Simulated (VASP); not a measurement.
# Electronic density of states of ZnS

Wurtzite-2H (ZnS) in the hexagonal space group P6₃mc, a = 3.844 Å and c = 6.301 Å. Computed with PBE in VASP (12 × 12 × 6 k-points). The cell was relaxed with PBE. Zero is the top of the valence band.

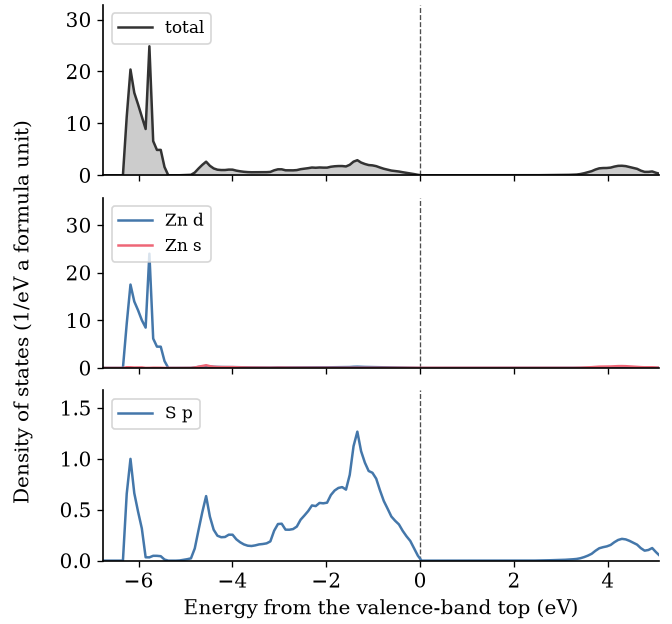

A gap of 2.09 eV parts the filled from the empty states on this mesh. From about −4.9 eV up to zero the filled states follow one another without a break and hold 6 electrons a formula unit; taken together they are mainly S p (about 35 %). Below them, between −6.3 and −5.4 eV, lie states for 10 electrons: almost all Zn d. PBE puts such filled d levels too high, by one to three eV. The run's other 2 electrons a formula unit lie deeper. Gaps from PBE tend to fall short of measured ones. Just above the gap the states are so sparse that the curve seems empty up to about 3.4 eV. Shares are parts of the total, and like the curves by orbital they count only what lies inside spheres round the atoms. ZnS usually takes another structure.

The run (VASP, SCF and DOS, PBE, ZnS, 4 atoms, k-mesh 12×12×6, cutoff 400 eV) took 29 s on 4 MPI ranks of Intel Xeon Platinum 8259CL at 2.50GHz (Skylake/Cascade Lake), shared host.
